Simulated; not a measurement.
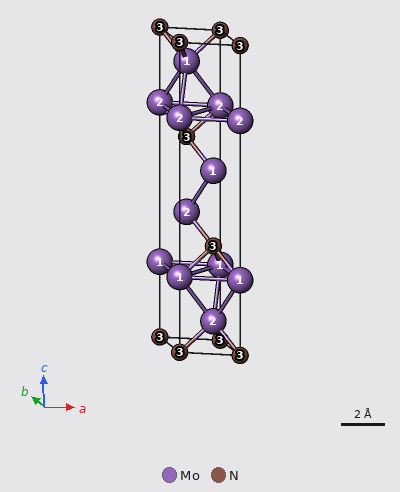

Fig. 1: The input geometry (ball-and-stick view of the cell 3 times as large as that of the calculation, set on its symmetry axes, seen slightly off an axis; atoms are numbered from 1 in the order of the input). An atom can appear more than once, as a periodic image. Near neighbours in the periodic cell (some may lie outside the picture): Mo has 9 Mo at 2.83 to 2.88 Å and 3 N at 2.15 Å; N has 6 Mo at 2.15 Å.

## Run report: Mo$_{2}$N, geometry relaxation (part 1 of 2)

- system: Mo$_{2}$N (R-3m, 3 atoms in the cell)
- method: DFT LDA, scalar-relativistic, plane waves, PAW, no spin polarisation

The structure derives from a Materials Project entry. It belongs to a series of runs on one base structure; here: relaxed functional: LDA. Figures and captions count atoms from 1; the log counts them from 0 in places.

**The input**
```yaml
crystal:
  lattice:
    - [1.4407811828, 0.8318354038, 5.0020960731]
    - [-1.4407811828, 0.8318354038, 5.0020960731]
    - [0.0, -1.6636708075, 5.0020960731]
  atoms:
    - { symbol: Mo, position: [0.24289148, 0.24289148, 0.24289148] }
    - { symbol: Mo, position: [0.75710852, 0.75710852, 0.75710852] }
    - { symbol: "N", position: [0.0, 0.0, 0.0] }
basis:
  ecutwfc: 420
kpoints:
  mp_grid: { grid: [18, 18, 18] }
hamiltonian:
  xc: lda
scf:
  occupations: { method: gaussian, width: 0.1 }
output:
  forces: true
  stress: true
  eigenvalues: true
  write_density: true
  write_potential: true
  elf: true
  volumetric_format: npy
relax:
  adjacent_minimum: "off"
  f_tol: 0.01
  max_steps: 60
  cell: { stress_tol: 0.05 }
```

Machine: 1 thread of Intel Xeon @ 2.50GHz (Skylake/Cascade Lake), 189 GiB of memory available, shared host.

Command:
```bash
dft run input.yaml --threads 1 --pin off --max-ram 2560MiB --backend cpu --events-out ev --progress --plain --runs-dir out
```

**Log**
```
basis.fft_grid_basis auto: the FFT boxes are laid along the combinations [[1, -1, 0], [0, 1, 0], [0, -1, 1]] of the cell's own vectors, 2.882, 5.272 and 2.882 Å long. The dense box has 20×36×20 points. Along the cell's own vectors, as sized, it would have 36×36×36, 3.24 times as many. Of the 12 symmetry operations that the crystal satisfies within crystal.symmetry.tolerance (time reversal apart; of a slab, those that keep its plane) the dense box along the cell's own vectors carries 12, and the one as laid loses 8 of those. basis.fft_grid_basis: typed keeps the cell's own vectors: state it where this run's energies or levels are differenced outside the engine with another run's, or held beside a run that keeps those vectors. Those combinations have planes normal to reciprocal vector 3, as the cell's own vectors have. Each planar average written beside output.write_density, output.write_potential has a row for each plane of the box: 20. The volumetric files lie along those combinations, not along the cell's own vectors: a cube or XSF file states them, and fields.json those of NumPy files.
Engine: dft, x86_64-unknown-linux-gnu
Pseudopotentials: kind: paw
Pseudopotential: Mo, paw, valence charge 14, recommended cutoff 420 eV (normal), Mo.paw
Pseudopotential: N, paw, valence charge 5, recommended cutoff 420 eV (normal), N.paw
Functional definition: SPW92
  exchange = slater_x
  correlation = pw_c
Crystal: 3 atoms, lattice volume = 35.970 Å³
Basis set: ecut = 420 eV, 695 PW (Γ), FFT grids on a1−a2, a2, −a2+a3
Bands: 21, of which v1, the nominal top of the filled ones, is band 17 counted from 1 (16 counted from 0)
Symmetry: 12 space group operations
Space group: R-3m (ITA 166), of the structure as read, at distance tolerance 3.3e-5 Å
k-points: 580 of 5832
Non-local potential: Mo, projectors of the file, l = 0: 3, l = 1: 2, l = 2: 2, l = 3: 1
Non-local potential: N, projectors of the file, l = 0: 2, l = 1: 2, l = 2: 1
PAW form: soft (Blöchl's): semilocal exchange-correlation on the pseudo side does not see the compensation charge
PAW frozen core: Mo, regenerated for the run's functional, and the local potential with it (the file was generated under x = pbe(κ = 0.804, μ = 0.2195149727645171), c = pbe(β = 0.06672455060314922))
PAW frozen core: N, regenerated for the run's functional, and the local potential with it (the file was generated under x = pbe(κ = 0.804, μ = 0.2195149727645171), c = pbe(β = 0.06672455060314922))
PAW one-centre angular grid: Mo, 590 points (default); XC on 64 Gauss nodes
PAW one-centre angular grid: N, 110 points (default); XC on 64 Gauss nodes
Initial density: superposition of atomic densities (neutral atoms: chi_scale 0, normalization atom), corrected by the library's trained network
Initial wavefunctions: pseudopotential atomic-orbital guess
Functional: x = slater, c = lda
SCF iter   1: F=—  HF=-10060.801050 eV  |F-HF|=—  |Δ(HF+E_count)|=         —  Δρ=2.12e-2  dr2=1.79e-1  ethr=1.77e-3  ⟨swp⟩=5.2  Hψ=54710  notcnv=0
preconditioner: auto → Kerker (q_TF=auto, 2.689 Å⁻¹)  [metal: Δε(μ)=0.003 eV  Ē_g=7.262 eV  σ=0.100 eV  W_gap=0.02  n_scr=16 (ndim 8)  ℏωp=25.5 eV  f_vac=0.000  D(μ)=1.75/eV (n_scr^D=16)]
SCF iter   2: F=—  HF=-10060.774668 eV  |F-HF|=—  |Δ(HF+E_count)|=   2.64e-2  Δρ=9.10e-3  dr2=3.43e-2  ethr=5.43e-4  ⟨swp⟩=1.1  Hψ=16909  notcnv=0  defer=51
SCF iter   3: F=—  HF=-10060.768755 eV  |F-HF|=—  |Δ(HF+E_count)|=   5.91e-3  Δρ=1.89e-3  dr2=1.58e-3  ethr=1.04e-4  ⟨swp⟩=2.0  Hψ=14499  notcnv=0  defer=51
SCF iter   4: F=—  HF=-10060.768308 eV  |F-HF|=—  |Δ(HF+E_count)|=   4.48e-4  Δρ=3.03e-4  dr2=4.49e-5  ethr=4.78e-6  ⟨swp⟩=2.0  Hψ=15337  notcnv=0  defer=51
SCF iter   5: F=—  HF=-10060.768295 eV  |F-HF|=—  |Δ(HF+E_count)|=   1.26e-5  Δρ=5.13e-5  dr2=1.80e-6  ethr=1.36e-7  ⟨swp⟩=2.0  Hψ=16190  notcnv=0  defer=59
SCF iter   6: F=-10060.768295 eV  HF=-10060.768295 eV  |F-HF|=3.82e-8  |Δ(HF+E_count)|=   4.10e-7  Δρ=1.24e-5  dr2=7.09e-8  ethr=3.03e-10  ⟨swp⟩=7.6  Hψ=77704  notcnv=0
SCF 1 converged in 6 iterations: F = -10060.768295 eV  dr2 = 7.09e-8
  greatest PAW one-centre occupation: 0.999 electrons in one spin orbital (limit 2), on the Mo atom at site 1 (counted from 0), in its partial waves of l = 0
relax step   1: F+E_penalty+E_count = -10060.76829450 eV  Δ(F+E_penalty+E_count) = +0.000e0 eV  max|allowed force component| = 3.788e-1 eV/Å  Δτ_max = 0.0000 Å  P = -12.411 GPa  Ω = 35.970 Å³  (6 SCF iters, dr2 threshold 1.00e-7 eV, accepted)
Crystal: 3 atoms, lattice volume = 33.230 Å³
Basis set: ecut = 420 eV, 665 PW (Γ), FFT grids on a1−a2, a2, −a2+a3
Initial density: handed on by an earlier stage of this run
Initial wavefunctions: those handed on with the density
iter 1 solved again at ethr=1.31e-4 eV; its pass at ethr=3.10e-3 eV (dr2=4.31e-2 eV) is discarded
SCF iter   1: F=—  HF=-10060.730189 eV  |F-HF|=—  |Δ(HF+E_count)|=         —  Δρ=1.20e-2  dr2=4.34e-2  ethr=1.31e-4  ⟨swp⟩=1.0  Hψ=74622  notcnv=0
preconditioner: auto → Kerker (q_TF=auto, 2.725 Å⁻¹)  [metal: Δε(μ)=0.003 eV  Ē_g=7.861 eV  σ=0.100 eV  W_gap=0.02  n_scr=16 (ndim 8)  ℏωp=26.6 eV  f_vac=0.000  D(μ)=1.65/eV (n_scr^D=16)]
SCF iter   2: F=—  HF=-10060.723276 eV  |F-HF|=—  |Δ(HF+E_count)|=   6.91e-3  Δρ=6.64e-3  dr2=1.85e-2  ethr=1.31e-4  ⟨swp⟩=1.0  Hψ=12180  notcnv=0
SCF iter   3: F=—  HF=-10060.718404 eV  |F-HF|=—  |Δ(HF+E_count)|=   4.87e-3  Δρ=1.10e-3  dr2=1.01e-3  ethr=5.62e-5  ⟨swp⟩=2.0  Hψ=15598  notcnv=0
SCF iter   4: F=—  HF=-10060.718109 eV  |F-HF|=—  |Δ(HF+E_count)|=   2.95e-4  Δρ=3.52e-4  dr2=7.33e-5  ethr=3.07e-6  ⟨swp⟩=2.0  Hψ=15957  notcnv=0
SCF iter   5: F=—  HF=-10060.718092 eV  |F-HF|=—  |Δ(HF+E_count)|=   1.72e-5  Δρ=6.81e-5  dr2=1.59e-6  ethr=2.22e-7  ⟨swp⟩=2.0  Hψ=16009  notcnv=0
SCF iter   6: F=-10060.718091 eV  HF=-10060.718091 eV  |F-HF|=1.84e-8  |Δ(HF+E_count)|=   3.98e-7  Δρ=1.05e-5  dr2=3.25e-8  ethr=9.09e-10  ⟨swp⟩=9.5  Hψ=84022  notcnv=0
SCF 2 converged in 6 iterations: F = -10060.718091 eV  dr2 = 3.25e-8
relax step   2: F+E_penalty+E_count = -10060.71809123 eV  Δ(F+E_penalty+E_count) = +5.020e-2 eV  max|allowed force component| = 1.343e0 eV/Å  Δτ_max = 0.0339 Å  P = +15.040 GPa  Ω = 33.230 Å³  energy of the carried Pulay correction = +5.667e-3 eV  (6 SCF iters, dr2 threshold 3.00e-7 eV, rejected (line search))
Crystal: 3 atoms, lattice volume = 34.827 Å³
Basis set: ecut = 420 eV, 671 PW (Γ), FFT grids on a1−a2, a2, −a2+a3
iter 1 solved again at ethr=9.07e-5 eV; its pass at ethr=3.10e-3 eV (dr2=2.99e-2 eV) is discarded
SCF iter   1: F=—  HF=-10060.834778 eV  |F-HF|=—  |Δ(HF+E_count)|=         —  Δρ=8.85e-3  dr2=2.99e-2  ethr=9.07e-5  ⟨swp⟩=1.0  Hψ=72666  notcnv=0
preconditioner: auto → Kerker (q_TF=auto, 2.704 Å⁻¹)  [metal: Δε(μ)=0.001 eV  Ē_g=7.613 eV  σ=0.100 eV  W_gap=0.01  n_scr=16 (ndim 8)  ℏωp=25.9 eV  f_vac=0.000  D(μ)=1.73/eV (n_scr^D=16)]
SCF iter   2: F=—  HF=-10060.831273 eV  |F-HF|=—  |Δ(HF+E_count)|=   3.50e-3  Δρ=5.20e-3  dr2=1.35e-2  ethr=9.07e-5  ⟨swp⟩=1.0  Hψ=12180  notcnv=0
SCF iter   3: F=—  HF=-10060.828070 eV  |F-HF|=—  |Δ(HF+E_count)|=   3.20e-3  Δρ=7.93e-4  dr2=3.97e-4  ethr=4.09e-5  ⟨swp⟩=2.0  Hψ=15196  notcnv=0
SCF iter   4: F=—  HF=-10060.827964 eV  |F-HF|=—  |Δ(HF+E_count)|=   1.06e-4  Δρ=1.80e-4  dr2=7.79e-6  ethr=1.20e-6  ⟨swp⟩=2.0  Hψ=15877  notcnv=0
SCF iter   5: F=—  HF=-10060.827963 eV  |F-HF|=—  |Δ(HF+E_count)|=   1.18e-6  Δρ=4.52e-5  dr2=8.79e-7  ethr=2.36e-8  ⟨swp⟩=2.0  Hψ=16952  notcnv=0
SCF iter   6: F=—  HF=-10060.827963 eV  |F-HF|=—  |Δ(HF+E_count)|=   2.22e-8  Δρ=8.46e-6  dr2=1.88e-8  ethr=2.66e-9  ⟨swp⟩=2.1  Hψ=16099  notcnv=0
SCF iter   7: F=—  HF=-10060.827963 eV  |F-HF|=—  |Δ(HF+E_count)|=   5.23e-9  Δρ=1.52e-6  dr2=6.29e-10  ethr=5.69e-11  ⟨swp⟩=2.1  Hψ=18409  notcnv=0
SCF iter   8: F=-10060.827963 eV  HF=-10060.827963 eV  |F-HF|=9.09e-12  |Δ(HF+E_count)|=  1.02e-10  Δρ=2.80e-7  dr2=2.04e-11  ethr=1.00e-12  ⟨swp⟩=4.2  Hψ=62837  notcnv=0
SCF 3 converged in 8 iterations: F = -10060.827963 eV  dr2 = 2.04e-11
relax step   3: F+E_penalty+E_count = -10060.82796295 eV  Δ(F+E_penalty+E_count) = -5.967e-2 eV  max|allowed force component| = 1.011e-1 eV/Å  Δτ_max = 0.0036 Å  P = -1.679 GPa  Ω = 34.827 Å³  energy of the carried Pulay correction = +2.310e-3 eV  (8 SCF iters, accepted)
Crystal: 3 atoms, lattice volume = 34.662 Å³
iter 1 solved again at ethr=1.31e-6 eV; its pass at ethr=3.10e-3 eV (dr2=4.33e-4 eV) is discarded
SCF iter   1: F=—  HF=-10060.829447 eV  |F-HF|=—  |Δ(HF+E_count)|=         —  Δρ=1.03e-3  dr2=3.49e-4  ethr=1.31e-6  ⟨swp⟩=2.0  Hψ=69420  notcnv=0
preconditioner: auto → Kerker (q_TF=auto, 2.706 Å⁻¹)  [metal: Δε(μ)=0.007 eV  Ē_g=7.640 eV  σ=0.100 eV  W_gap=0.04  n_scr=16 (ndim 8)  ℏωp=26.0 eV  f_vac=0.000  D(μ)=1.72/eV (n_scr^D=16)]
SCF iter   2: F=—  HF=-10060.829381 eV  |F-HF|=—  |Δ(HF+E_count)|=   6.56e-5  Δρ=3.94e-4  dr2=5.03e-5  ethr=1.06e-6  ⟨swp⟩=2.0  Hψ=14492  notcnv=0
SCF iter   3: F=—  HF=-10060.829370 eV  |F-HF|=—  |Δ(HF+E_count)|=   1.16e-5  Δρ=7.87e-5  dr2=1.26e-6  ethr=1.53e-7  ⟨swp⟩=2.0  Hψ=14515  notcnv=0
iter 4 did not close the SCF: its close was put off for the readings that it lacked (scf_convergence_deferred on its scf_iter line)
SCF iter   4: F=-10060.829369 eV  HF=-10060.829369 eV  |F-HF|=2.12e-8  |Δ(HF+E_count)|=   3.80e-7  Δρ=9.25e-6  dr2=2.91e-8  ethr=3.82e-9  ⟨swp⟩=2.1  Hψ=14706  notcnv=0
iter 5 did not close the SCF: its close was put off for the readings that it lacked (scf_convergence_deferred on its scf_iter line)
SCF iter   5: F=-10060.829369 eV  HF=-10060.829369 eV  |F-HF|=1.83e-9  |Δ(HF+E_count)|=   7.32e-9  Δρ=2.03e-6  dr2=2.42e-9  ethr=8.83e-11  ⟨swp⟩=2.0  Hψ=16611  notcnv=0
SCF iter   6: F=-10060.829369 eV  HF=-10060.829369 eV  |F-HF|=9.46e-11  |Δ(HF+E_count)|=  7.26e-10  Δρ=4.89e-7  dr2=1.27e-10  ethr=7.34e-12  ⟨swp⟩=4.7  Hψ=61734  notcnv=0
SCF 4 converged in 6 iterations: F = -10060.829369 eV  dr2 = 1.27e-10
relax step   4: F+E_penalty+E_count = -10060.82936935 eV  Δ(F+E_penalty+E_count) = -1.406e-3 eV  max|allowed force component| = 6.812e-3 eV/Å  Δτ_max = 0.0020 Å  P = +0.113 GPa  Ω = 34.662 Å³  energy of the carried Pulay correction = +2.650e-3 eV  (6 SCF iters, dr2 threshold 3.00e-7 eV, accepted)
Crystal: 3 atoms, lattice volume = 34.674 Å³
iter 1 solved again at ethr=4.98e-9 eV; its pass at ethr=3.10e-3 eV (dr2=1.64e-6 eV) is discarded
SCF iter   1: F=—  HF=-10060.829352 eV  |F-HF|=—  |Δ(HF+E_count)|=         —  Δρ=6.93e-5  dr2=1.61e-6  ethr=4.98e-9  ⟨swp⟩=2.0  Hψ=68968  notcnv=0
preconditioner: auto → Kerker (q_TF=auto, 2.706 Å⁻¹)  [metal: Δε(μ)=0.005 eV  Ē_g=7.634 eV  σ=0.100 eV  W_gap=0.03  n_scr=16 (ndim 8)  ℏωp=26.0 eV  f_vac=0.000  D(μ)=1.72/eV (n_scr^D=16)]
SCF iter   2: F=—  HF=-10060.829352 eV  |F-HF|=—  |Δ(HF+E_count)|=   2.37e-7  Δρ=3.99e-5  dr2=6.79e-7  ethr=4.88e-9  ⟨swp⟩=1.0  Hψ=12180  notcnv=0
iter 3 did not close the SCF: its close was put off for the readings that it lacked (scf_convergence_deferred on its scf_iter line)
SCF iter   3: F=-10060.829351 eV  HF=-10060.829351 eV  |F-HF|=2.29e-8  |Δ(HF+E_count)|=   1.85e-7  Δρ=6.28e-6  dr2=2.89e-8  ethr=2.06e-9  ⟨swp⟩=2.0  Hψ=14824  notcnv=0
iter 4 did not close the SCF: its close was put off for the readings that it lacked (scf_convergence_deferred on its scf_iter line)
SCF iter   4: F=-10060.829351 eV  HF=-10060.829351 eV  |F-HF|=3.41e-9  |Δ(HF+E_count)|=   1.07e-8  Δρ=2.53e-6  dr2=3.94e-9  ethr=8.76e-11  ⟨swp⟩=2.0  Hψ=15880  notcnv=0
iter 5 did not close the SCF: its close was put off for the readings that it lacked (scf_convergence_deferred on its scf_iter line)
SCF iter   5: F=-10060.829351 eV  HF=-10060.829351 eV  |F-HF|=1.09e-10  |Δ(HF+E_count)|=  7.68e-10  Δρ=7.88e-7  dr2=2.04e-10  ethr=1.19e-11  ⟨swp⟩=2.0  Hψ=16600  notcnv=0
SCF iter   6: F=-10060.829351 eV  HF=-10060.829351 eV  |F-HF|=7.28e-12  |Δ(HF+E_count)|=  5.82e-11  Δρ=1.45e-7  dr2=9.80e-12  ethr=1.00e-12  ⟨swp⟩=4.2  Hψ=56535  notcnv=0
SCF 5 converged in 6 iterations: F = -10060.829351 eV  dr2 = 9.80e-12
relax step   5: F+E_penalty+E_count = -10060.82935134 eV  Δ(F+E_penalty+E_count) = +1.801e-5 eV  max|allowed force component| = 5.410e-4 eV/Å  Δτ_max = 0.0002 Å  P = -0.004 GPa  Ω = 34.674 Å³  energy of the carried Pulay correction = +2.625e-3 eV  (6 SCF iters, accepted)
Initial wavefunctions: pseudopotential atomic-orbital guess (no wavefunctions were taken with the density)
iter 1 solved again at ethr=6.12e-8 eV; its pass at ethr=3.10e-3 eV (dr2=2.02e-5 eV) is discarded
SCF iter   1: F=—  HF=-10060.827143 eV  |F-HF|=—  |Δ(HF+E_count)|=         —  Δρ=1.72e-4  dr2=1.79e-6  ethr=6.12e-8  ⟨swp⟩=3.3  Hψ=86413  notcnv=0
SCF iter   2: F=—  HF=-10060.827143 eV  |F-HF|=—  |Δ(HF+E_count)|=   9.89e-8  Δρ=8.59e-5  dr2=3.00e-7  ethr=5.42e-9  ⟨swp⟩=2.0  Hψ=15057  notcnv=0
SCF iter   3: F=—  HF=-10060.827143 eV  |F-HF|=—  |Δ(HF+E_count)|=   1.34e-7  Δρ=1.49e-5  dr2=1.66e-8  ethr=9.09e-10  ⟨swp⟩=2.0  Hψ=14842  notcnv=0
SCF iter   4: F=—  HF=-10060.827143 eV  |F-HF|=—  |Δ(HF+E_count)|=   3.56e-9  Δρ=4.97e-7  dr2=6.36e-11  ethr=5.04e-11  ⟨swp⟩=2.0  Hψ=13677  notcnv=0
iter 5 did not close the SCF: its close was put off for the readings that it lacked (scf_convergence_deferred on its scf_iter line)
SCF iter   5: F=-10060.827143 eV  HF=-10060.827143 eV  |F-HF|=1.82e-12  |Δ(HF+E_count)|=  3.46e-11  Δρ=8.93e-8  dr2=2.71e-12  ethr=1.00e-12  ⟨swp⟩=1.3  Hψ=12458  notcnv=0
SCF iter   6: F=-10060.827143 eV  HF=-10060.827143 eV  |F-HF|=3.64e-12  |Δ(HF+E_count)|=    0.00e0  Δρ=2.66e-8  dr2=4.87e-13  ethr=1.00e-12  ⟨swp⟩=4.0  Hψ=47799  notcnv=0
SCF 6 converged in 6 iterations: F = -10060.827143 eV  dr2 = 4.87e-13
relax step   6: F+E_penalty+E_count = -10060.82714338 eV  Δ(F+E_penalty+E_count) = +2.208e-3 eV  max|allowed force component| = 5.350e-4 eV/Å  Δτ_max = 0.0000 Å  P = -0.099 GPa  Ω = 34.674 Å³  stress off target by 1.02e-1 GPa  SCF on the basis re-selected at this cell (its energy is not comparable with the rows above)  (6 SCF iters)
basis re-selected at this cell: Δ(F+E_penalty+E_count) = +2.208e-3 eV, ΔP = -0.095 GPa vs the last step (what re-selecting the basis moved, of the pressure what is left beyond the Pulay correction that the steps carried, after the strain that the cell walked since its last selection, with what the two solves' SCF thresholds leave and, on support functions, any second-order correction that the steps lacked; it is no measure of the basis error at this ecutwfc). This SCF's stress stands 1.02e-1 GPa from its target on what of the cell is left free (relax.cell.stress_tol is 5.00e-2 GPa) and its largest allowed force component is 5.35e-4 eV/Å (relax.f_tol is 1.00e-2 eV/Å): not within both, so this SCF does not close the relaxation
Crystal: 3 atoms, lattice volume = 34.665 Å³
iter 1 solved again at ethr=1.59e-9 eV; its pass at ethr=3.10e-3 eV (dr2=5.24e-7 eV) is discarded
```

Time and hardware: the LDA cell relaxation behind this (3 atoms in its input) took 7.8 min (wall time) on one thread of Intel Xeon at 2.5 GHz (Skylake/Cascade Lake). The machine was shared, and the program was a development build.
